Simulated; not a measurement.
## Geometry relaxation, with input and output: CH5ClOSi2

System: CH5ClOSi2.
Method: RKS PBE0-D4/def2-TZVP.

The geometry: PBE-D4/def2-SVP start. Figures and captions count atoms from 1; the log counts them from 0 in places.

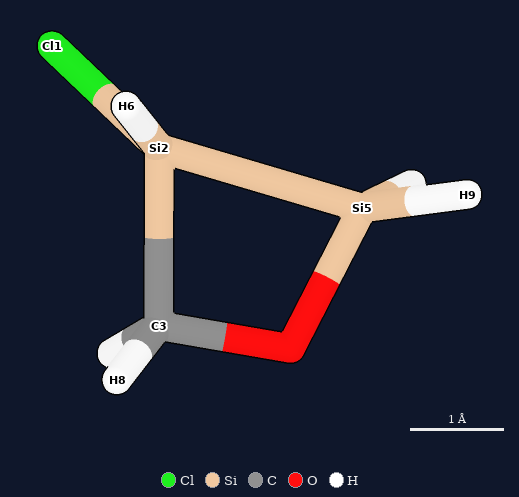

*The input geometry (stick view, seen on its broad side; atoms are numbered from 1 in the order of the input).*

## The input
```yaml
crystal:
  periodic: [false, false, false]
  atoms:
    - {symbol: Cl, position_ang: [-2.888883, -0.173687, -0.380025]}
    - {symbol: Si, position_ang: [-1.030532, 0.045501, 0.549833]}
    - {symbol: C, position_ang: [0.336625, -1.232532, 0.036378]}
    - {symbol: O, position_ang: [1.406033, -0.320617, -0.322328]}
    - {symbol: Si, position_ang: [0.727590, 1.254175, -0.425280]}
    - {symbol: H, position_ang: [-1.281807, 0.141778, 2.032049]}
    - {symbol: H, position_ang: [0.027104, -1.858928, -0.831765]}
    - {symbol: H, position_ang: [0.675285, -1.916180, 0.846643]}
    - {symbol: H, position_ang: [1.553431, 2.256523, 0.335576]}
    - {symbol: H, position_ang: [0.558455, 1.752868, -1.838079]}
basis:
  gaussian: {orbitals: def2-TZVP}
hamiltonian: {xc: pbe0, dispersion: d4}
relax: {f_tol: 0.005, max_steps: 150}
```

Launched with:
```bash
dft run in.yaml --threads 4 --pin off --events-out ev --progress --plain --max-ram 10444MiB
```

## Output
```
Functional definition: PBE0
  name "PBE0"
  cite "Adamo & Barone, J. Chem. Phys. 110, 6158 (1999) doi:10.1063/1.478522"
  cite "Perdew, Burke & Ernzerhof, Phys. Rev. Lett. 77, 3865 (1996) doi:10.1103/PhysRevLett.77.3865"
  parent pbe
  parameter a = 0.25
  parameter kappa = 0.804
  parameter beta = 0.06672455060314922
  exchange = (1 - a)*pbe_x(kappa = kappa, mu = beta*pi^2/3) + a*exact_x
  correlation = pbe_c(beta = beta)
1355 factors; their error is unknown
mean field evaluation 1: about -31427.1803 eV, gradient 5.1e1 eV
mean field evaluation 2: about -31411.8134 eV, gradient 1.0e2 eV
mean field evaluation 4: about -31432.5053 eV, gradient 6.5e0 eV
mean field evaluation 8: about -31432.5929 eV, gradient 6.4e-2 eV
mean field evaluation 16: about -31432.6950 eV, gradient 2.9e-5 eV
mean field -31432.69497483 eV, -1155.1302344791 hartree, gradient 2.9e-5 eV, S^2 0.000000; 0 other end points of the search recorded, 0 dependent functions left out
the calculation of the forces begins
reference -31432.69500980 eV, -1155.1302357643 hartree; 32, 32 occupied and 171, 171 virtual orbitals, 1355 factors
relax step   1: F+E_penalty+E_count = -31432.92804726 eV  Δ(F+E_penalty+E_count) = +0.000e0 eV  max|allowed force component| = 6.816e-1 eV/Å  Δτ_max = 0.0000 Å  (27 SCF iters, accepted)
these checks for a lower state are left out or cut short: starts, cluster_reference, orbital_swaps, neighbouring_geometries, increment
1355 factors; their error is unknown
mean field -31432.74824945 eV, -1155.1321922855 hartree, gradient 1.7e-5 eV, S^2 0.000000; 0 other end points of the search recorded, 0 dependent functions left out
the calculation of the forces begins
reference -31432.74828417 eV, -1155.1321935613 hartree; 32, 32 occupied and 171, 171 virtual orbitals, 1355 factors
relax step   2: F+E_penalty+E_count = -31432.98313984 eV  Δ(F+E_penalty+E_count) = -5.509e-2 eV  max|allowed force component| = 5.140e-1 eV/Å  Δτ_max = 0.0403 Å  (32 SCF iters, accepted)
these checks for a lower state are left out or cut short: starts, cluster_reference, orbital_swaps, neighbouring_geometries, increment
1355 factors; their error is unknown
mean field -31432.75793834 eV, -1155.1325483454 hartree, gradient 1.7e-5 eV, S^2 0.000000; 0 other end points of the search recorded, 0 dependent functions left out
the calculation of the forces begins
reference -31432.75797296 eV, -1155.1325496178 hartree; 32, 32 occupied and 171, 171 virtual orbitals, 1355 factors
relax step   3: F+E_penalty+E_count = -31432.99344772 eV  Δ(F+E_penalty+E_count) = -1.031e-2 eV  max|allowed force component| = 1.136e-1 eV/Å  Δτ_max = 0.0226 Å  (31 SCF iters, accepted)
these checks for a lower state are left out or cut short: starts, cluster_reference, orbital_swaps, neighbouring_geometries, increment
1355 factors; their error is unknown
mean field evaluation 32: about -31432.6553 eV, gradient 5.9e-1 eV
mean field -31432.75893807 eV, -1155.1325850848 hartree, gradient 1.6e-5 eV, S^2 0.000000; 0 other end points of the search recorded, 0 dependent functions left out
the calculation of the forces begins
reference -31432.75897269 eV, -1155.1325863570 hartree; 32, 32 occupied and 171, 171 virtual orbitals, 1355 factors
relax step   4: F+E_penalty+E_count = -31432.99439986 eV  Δ(F+E_penalty+E_count) = -9.521e-4 eV  max|allowed force component| = 2.546e-2 eV/Å  Δτ_max = 0.0116 Å  (32 SCF iters, accepted)
these checks for a lower state are left out or cut short: starts, cluster_reference, orbital_swaps, neighbouring_geometries, increment
1355 factors; their error is unknown
mean field -31432.75908819 eV, -1155.1325906015 hartree, gradient 1.6e-5 eV, S^2 0.000000; 0 other end points of the search recorded, 0 dependent functions left out
the calculation of the forces begins
reference -31432.75912281 eV, -1155.1325918738 hartree; 32, 32 occupied and 171, 171 virtual orbitals, 1355 factors
relax step   5: F+E_penalty+E_count = -31432.99448219 eV  Δ(F+E_penalty+E_count) = -8.234e-5 eV  max|allowed force component| = 1.523e-2 eV/Å  Δτ_max = 0.0030 Å  (33 SCF iters, accepted)
these checks for a lower state are left out or cut short: starts, cluster_reference, orbital_swaps, neighbouring_geometries, increment
1355 factors; their error is unknown
mean field -31432.75912549 eV, -1155.1325919724 hartree, gradient 1.6e-5 eV, S^2 0.000000; 0 other end points of the search recorded, 0 dependent functions left out
the calculation of the forces begins
reference -31432.75916011 eV, -1155.1325932446 hartree; 32, 32 occupied and 171, 171 virtual orbitals, 1355 factors
relax step   6: F+E_penalty+E_count = -31432.99451923 eV  Δ(F+E_penalty+E_count) = -3.704e-5 eV  max|allowed force component| = 3.264e-3 eV/Å  Δτ_max = 0.0037 Å  (34 SCF iters, accepted)
these checks for a lower state are left out or cut short: starts, cluster_reference, orbital_swaps, neighbouring_geometries, increment
1355 factors; their error is unknown
mean field -31432.75913891 eV, -1155.1325924655 hartree, gradient 1.6e-5 eV, S^2 0.000000; 0 other end points of the search recorded, 0 dependent functions left out
the calculation of the forces begins
reference -31432.75917352 eV, -1155.1325937375 hartree; 32, 32 occupied and 171, 171 virtual orbitals, 1355 factors
relax step   7: F+E_penalty+E_count = -31432.99457256 eV  Δ(F+E_penalty+E_count) = -5.333e-5 eV  max|allowed force component| = 1.663e-2 eV/Å  Δτ_max = 0.0092 Å  (33 SCF iters, accepted)
these checks for a lower state are left out or cut short: starts, cluster_reference, orbital_swaps, neighbouring_geometries, increment
1355 factors; their error is unknown
mean field evaluation 64: about -31432.7591 eV, gradient 3.5e-3 eV
mean field -31432.75912383 eV, -1155.1325919115 hartree, gradient 1.6e-5 eV, S^2 0.000000; 0 other end points of the search recorded, 0 dependent functions left out
the calculation of the forces begins
reference -31432.75915844 eV, -1155.1325931834 hartree; 32, 32 occupied and 171, 171 virtual orbitals, 1355 factors
relax step   8: F+E_penalty+E_count = -31432.99461031 eV  Δ(F+E_penalty+E_count) = -3.775e-5 eV  max|allowed force component| = 2.075e-2 eV/Å  Δτ_max = 0.0098 Å  (33 SCF iters, accepted)
these checks for a lower state are left out or cut short: starts, cluster_reference, orbital_swaps, neighbouring_geometries, increment
1355 factors; their error is unknown
mean field -31432.75907448 eV, -1155.1325900979 hartree, gradient 1.6e-5 eV, S^2 0.000000; 0 other end points of the search recorded, 0 dependent functions left out
the calculation of the forces begins
reference -31432.75910909 eV, -1155.1325913698 hartree; 32, 32 occupied and 171, 171 virtual orbitals, 1355 factors
relax step   9: F+E_penalty+E_count = -31432.99463646 eV  Δ(F+E_penalty+E_count) = -2.615e-5 eV  max|allowed force component| = 1.117e-2 eV/Å  Δτ_max = 0.0104 Å  (32 SCF iters, accepted)
these checks for a lower state are left out or cut short: starts, cluster_reference, orbital_swaps, neighbouring_geometries, increment
1355 factors; their error is unknown
mean field -31432.75905901 eV, -1155.1325895294 hartree, gradient 1.6e-5 eV, S^2 0.000000; 0 other end points of the search recorded, 0 dependent functions left out
the calculation of the forces begins
reference -31432.75909362 eV, -1155.1325908013 hartree; 32, 32 occupied and 171, 171 virtual orbitals, 1355 factors
relax step  10: F+E_penalty+E_count = -31432.99463779 eV  Δ(F+E_penalty+E_count) = -1.328e-6 eV  max|allowed force component| = 9.091e-3 eV/Å  Δτ_max = 0.0049 Å  (33 SCF iters, accepted)
these checks for a lower state are left out or cut short: starts, cluster_reference, orbital_swaps, neighbouring_geometries, increment
1355 factors; their error is unknown
mean field -31432.75908005 eV, -1155.1325903025 hartree, gradient 7.9e-6 eV, S^2 0.000000; 0 other end points of the search recorded, 0 dependent functions left out
the calculation of the forces begins
reference -31432.75911466 eV, -1155.1325915745 hartree; 32, 32 occupied and 171, 171 virtual orbitals, 1355 factors
relax step  11: F+E_penalty+E_count = -31432.99464552 eV  Δ(F+E_penalty+E_count) = -7.732e-6 eV  max|allowed force component| = 2.749e-3 eV/Å  Δτ_max = 0.0016 Å  (24 SCF iters, accepted)
1355 factors; their error is unknown
mean field evaluation 96: about -31432.6568 eV, gradient 5.8e-2 eV
```

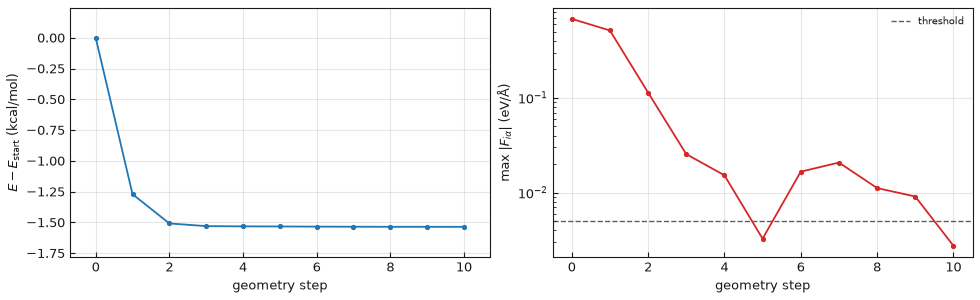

*Progress of the relaxation, step by step (the first geometry is step 0 here and step 1 in the log).*

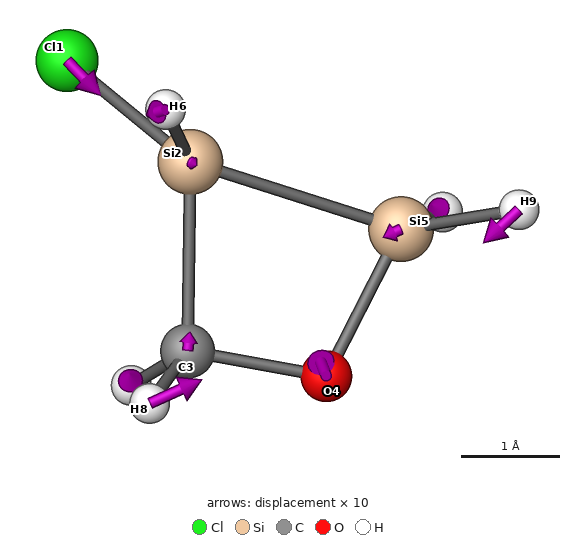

*The starting structure with the displacements as pink arrows, magnified 10 times (ball-and-stick view, seen at a tilt). The two geometries are laid on each other by the best rigid fit.*

The largest move after the best rigid fit is that of H8, 0.060 Å. Largest moves by element: H 0.060 Å, O 0.058 Å, Cl 0.051 Å, Si 0.021 Å, C 0.021 Å. Among the contacts that change: O4–Si5 1.718 → 1.675 Å, Cl1–Si2 2.090 → 2.057 Å, Si2–C3 1.941 → 1.917 Å, Si2–Si5 2.346 → 2.324 Å. The energy falls by 1.54 kcal/mol in 10 geometry steps. Largest force component: 0.68 eV/Å at the start, 0.0027 eV/Å at the end. (Atoms are counted from 1 in the order of the input.)

```
mean field -31432.75908005 eV, -1155.1325903025 hartree, gradient 8.4e-6 eV, S^2 0.000000; 1 other end points of the search recorded, 0 dependent functions left out
the calculation of the forces begins
reference -31432.75911466 eV, -1155.1325915745 hartree; 32, 32 occupied and 171, 171 virtual orbitals, 1355 factors
Total energy: -31432.99468014 eV, -1155.1412484460 hartree
Atom 0 at    -2.838639    -0.171340    -0.386528 Å, force     0.000760    -0.000098    -0.000301 eV/Å
Atom 1 at    -1.021884     0.048358     0.553168 Å, force     0.000411    -0.000768     0.001877 eV/Å
Atom 2 at     0.323259    -1.217288     0.040154 Å, force    -0.002749     0.001475     0.000605 eV/Å
Atom 3 at     1.370415    -0.309445    -0.366697 Å, force     0.000489    -0.002462     0.000026 eV/Å
Atom 4 at     0.722299     1.233872    -0.422121 Å, force    -0.001075     0.001170    -0.001311 eV/Å
Atom 5 at    -1.295656     0.123260     2.011123 Å, force     0.000481    -0.000197    -0.000101 eV/Å
Atom 6 at     0.024029    -1.853756    -0.798242 Å, force     0.001985     0.000183    -0.000465 eV/Å
Atom 7 at     0.692312    -1.858819     0.845330 Å, force    -0.000592     0.000807    -0.000596 eV/Å
Atom 8 at     1.555217     2.205567     0.335223 Å, force    -0.000040    -0.000040     0.000293 eV/Å
Atom 9 at     0.551949     1.748492    -1.808407 Å, force     0.000330    -0.000071    -0.000028 eV/Å
Dipole moment:     0.004564     0.019242     0.154524 e Å
```

## Trajectory as extended XYZ (Å, eV, eV/Å), 10 of the 11 frames kept, from step=1 to step=11
```
10
Properties=species:S:1:pos:R:3:forces:R:3 step=1 energy=-31432.92805
Cl   -2.8889   -0.1737   -0.3800    0.5164   0.0538   0.2551
Si   -1.0305    0.0455    0.5498   -0.0083  -0.1364  -0.0495
C     0.3366   -1.2325    0.0364   -0.1693  -0.2683   0.0052
O     1.4060   -0.3206   -0.3223   -0.6340   0.6441  -0.0047
Si    0.7276    1.2542   -0.4253    0.2479  -0.6816   0.0354
H    -1.2818    0.1418    2.0320    0.0207  -0.0335  -0.3659
H     0.0271   -1.8589   -0.8318    0.2433   0.3826   0.4243
H     0.6753   -1.9162    0.8466   -0.1288   0.4255  -0.4369
H     1.5534    2.2565    0.3356   -0.1640  -0.2376  -0.1695
H     0.5585    1.7529   -1.8381    0.0759  -0.1486   0.3065
10
Properties=species:S:1:pos:R:3:forces:R:3 step=2 energy=-31432.98314
Cl   -2.8518   -0.1699   -0.3647    0.0485   0.0092   0.0135
Si   -1.0218    0.0486    0.5560    0.0057  -0.1258  -0.0234
C     0.3273   -1.2227    0.0348   -0.0571  -0.0712   0.0407
O     1.3901   -0.3130   -0.3235   -0.2977   0.5140  -0.0368
Si    0.7133    1.2445   -0.4224    0.3276  -0.4883   0.0321
H    -1.2922    0.1336    2.0191    0.0504  -0.0015  -0.0852
H     0.0351   -1.8377   -0.8298    0.0398   0.1156   0.1490
H     0.6745   -1.8936    0.8330   -0.0514   0.1124  -0.1273
H     1.5406    2.2317    0.3277   -0.0474  -0.0355  -0.0367
H     0.5682    1.7274   -1.8271   -0.0185  -0.0290   0.0741
10
Properties=species:S:1:pos:R:3:forces:R:3 step=3 energy=-31432.99345
Cl   -2.8475   -0.1717   -0.3752   -0.0166  -0.0116  -0.0059
Si   -1.0242    0.0438    0.5480    0.0300   0.0614   0.0322
C     0.3243   -1.2156    0.0370   -0.0209  -0.0192  -0.0009
O     1.3819   -0.3058   -0.3313   -0.0357   0.0972   0.0025
Si    0.7191    1.2352   -0.4150    0.0452  -0.1136  -0.0285
H    -1.2759    0.1335    2.0076   -0.0266  -0.0203   0.0238
H     0.0310   -1.8303   -0.8185    0.0092  -0.0279  -0.0352
H     0.6760   -1.8773    0.8319    0.0068  -0.0194   0.0253
H     1.5440    2.2203    0.3308    0.0036   0.0218   0.0070
H     0.5546    1.7168   -1.8124    0.0050   0.0315  -0.0203
10
Properties=species:S:1:pos:R:3:forces:R:3 step=4 energy=-31432.99440
Cl   -2.8464   -0.1731   -0.3715   -0.0115  -0.0026  -0.0055
Si   -1.0226    0.0476    0.5522   -0.0065   0.0147   0.0010
C     0.3225   -1.2152    0.0371   -0.0148  -0.0255   0.0076
O     1.3805   -0.3042   -0.3293    0.0067   0.0176  -0.0100
Si    0.7215    1.2339   -0.4198    0.0165  -0.0088   0.0046
H    -1.2825    0.1252    2.0123   -0.0001  -0.0008   0.0030
H     0.0321   -1.8300   -0.8204    0.0031  -0.0031  -0.0040
H     0.6736   -1.8779    0.8325    0.0087  -0.0035   0.0050
H     1.5430    2.2222    0.3274    0.0025   0.0064  -0.0005
H     0.5615    1.7203   -1.8175   -0.0046   0.0056  -0.0012
10
Properties=species:S:1:pos:R:3:forces:R:3 step=5 energy=-31432.99448
Cl   -2.8477   -0.1735   -0.3721    0.0032   0.0009  -0.0009
Si   -1.0232    0.0484    0.5515   -0.0056   0.0003   0.0040
C     0.3222   -1.2159    0.0375   -0.0093  -0.0152   0.0016
O     1.3797   -0.3045   -0.3315    0.0069   0.0063  -0.0058
Si    0.7226    1.2340   -0.4195    0.0042   0.0007  -0.0028
H    -1.2837    0.1249    2.0119   -0.0003   0.0005  -0.0010
H     0.0321   -1.8324   -0.8192    0.0028   0.0019   0.0021
H     0.6754   -1.8773    0.8335    0.0007   0.0038   0.0007
H     1.5452    2.2223    0.3271   -0.0005  -0.0012   0.0005
H     0.5606    1.7229   -1.8163   -0.0020   0.0020   0.0017
10
Properties=species:S:1:pos:R:3:forces:R:3 step=7 energy=-31432.99457
Cl   -2.8451   -0.1715   -0.3775    0.0001  -0.0003  -0.0019
Si   -1.0232    0.0485    0.5514    0.0088  -0.0027   0.0034
C     0.3221   -1.2172    0.0386    0.0118   0.0166  -0.0035
O     1.3768   -0.3064   -0.3438   -0.0096  -0.0085  -0.0005
Si    0.7229    1.2337   -0.4205   -0.0055  -0.0008   0.0037
H    -1.2874    0.1239    2.0111   -0.0023   0.0002   0.0003
H     0.0307   -1.8410   -0.8119   -0.0026  -0.0032  -0.0004
H     0.6814   -1.8702    0.8387   -0.0027  -0.0009   0.0010
H     1.5492    2.2162    0.3297    0.0000  -0.0004   0.0007
H     0.5559    1.7329   -1.8129    0.0019  -0.0002  -0.0028
10
Properties=species:S:1:pos:R:3:forces:R:3 step=8 energy=-31432.99461
Cl   -2.8425   -0.1709   -0.3813   -0.0012  -0.0005  -0.0018
Si   -1.0228    0.0484    0.5521    0.0073  -0.0029   0.0024
C     0.3223   -1.2176    0.0393    0.0171   0.0208  -0.0038
O     1.3744   -0.3077   -0.3532   -0.0153  -0.0112   0.0021
Si    0.7225    1.2336   -0.4211   -0.0012   0.0012   0.0006
H    -1.2908    0.1235    2.0111   -0.0012  -0.0004   0.0002
H     0.0285   -1.8467   -0.8065   -0.0029  -0.0031   0.0007
H     0.6859   -1.8653    0.8418   -0.0031  -0.0023  -0.0005
H     1.5519    2.2117    0.3316   -0.0005   0.0001   0.0018
H     0.5537    1.7398   -1.8108    0.0010  -0.0018  -0.0016
10
Properties=species:S:1:pos:R:3:forces:R:3 step=9 energy=-31432.99464
Cl   -2.8391   -0.1704   -0.3858   -0.0007  -0.0005   0.0000
Si   -1.0218    0.0486    0.5530    0.0017  -0.0009   0.0006
C     0.3228   -1.2175    0.0400    0.0112   0.0089  -0.0030
O     1.3719   -0.3092   -0.3631   -0.0102  -0.0058   0.0017
Si    0.7226    1.2336   -0.4220   -0.0042   0.0003   0.0014
H    -1.2941    0.1230    2.0113   -0.0004  -0.0002  -0.0006
H     0.0254   -1.8520   -0.8005    0.0000  -0.0002   0.0026
H     0.6904   -1.8603    0.8448   -0.0019  -0.0006  -0.0025
H     1.5540    2.2071    0.3347    0.0009  -0.0002  -0.0026
H     0.5511    1.7459   -1.8092    0.0038  -0.0010   0.0024
10
Properties=species:S:1:pos:R:3:forces:R:3 step=10 energy=-31432.99464
Cl   -2.8380   -0.1717   -0.3872   -0.0002   0.0012   0.0002
Si   -1.0219    0.0486    0.5536   -0.0019  -0.0047   0.0005
C     0.3229   -1.2170    0.0404    0.0046   0.0007  -0.0027
O     1.3700   -0.3095   -0.3677   -0.0061  -0.0010   0.0024
Si    0.7219    1.2340   -0.4221    0.0091   0.0017  -0.0045
H    -1.2963    0.1219    2.0116    0.0005   0.0024  -0.0002
H     0.0237   -1.8541   -0.7976    0.0005   0.0008   0.0016
H     0.6924   -1.8580    0.8458   -0.0009   0.0006  -0.0009
H     1.5562    2.2052    0.3344   -0.0020  -0.0001   0.0030
H     0.5524    1.7495   -1.8083   -0.0035  -0.0014   0.0008
10
Properties=species:S:1:pos:R:3:forces:R:3 step=11 energy=-31432.99465
Cl   -2.8386   -0.1713   -0.3865    0.0008  -0.0001  -0.0003
Si   -1.0219    0.0484    0.5532    0.0004  -0.0008   0.0019
C     0.3233   -1.2173    0.0402   -0.0027   0.0015   0.0006
O     1.3704   -0.3094   -0.3667    0.0005  -0.0025   0.0000
Si    0.7223    1.2339   -0.4221   -0.0011   0.0012  -0.0013
H    -1.2957    0.1233    2.0111    0.0005  -0.0002  -0.0001
H     0.0240   -1.8538   -0.7982    0.0020   0.0002  -0.0005
H     0.6923   -1.8588    0.8453   -0.0006   0.0008  -0.0006
H     1.5552    2.2056    0.3352    0.0000   0.0000   0.0003
H     0.5519    1.7485   -1.8084    0.0003  -0.0001   0.0000
```

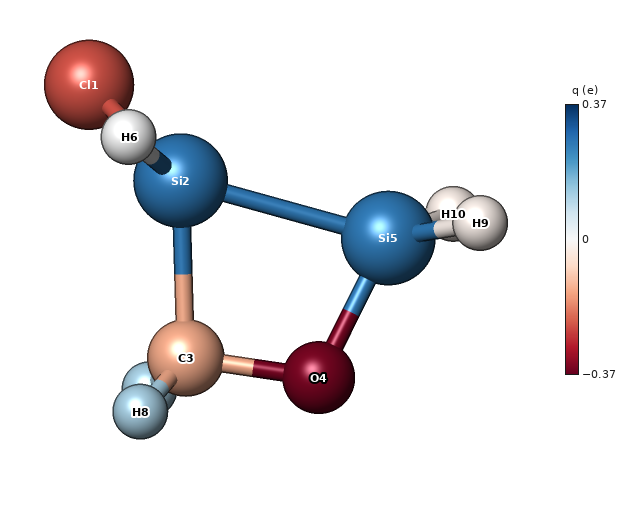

*Mulliken charges, as the colour of each atom (ball-and-stick view, seen on its broad side; atoms are numbered from 1 in the order of the input).*

By element: Cl −0.24, Si +0.26, C −0.14, O −0.35 and H −0.02 to +0.12 e.

## Summary

- outcome: converged
- total energy: −31432.9947 eV
- mean-field energy: −31432.7591 eV
- dispersion energy: −0.2356 eV
- SCF solution under orbital rotations: stable
- largest force (length of the vector) at the end: 0.003 eV/Å
- dipole moment: 0.75 D
- hardware: 4 threads of Arm Neoverse V1, 23 GiB of memory available, shared host
- wall time: 46 s (CPU time 2.9 min)
- peak memory: 0.59 GiB
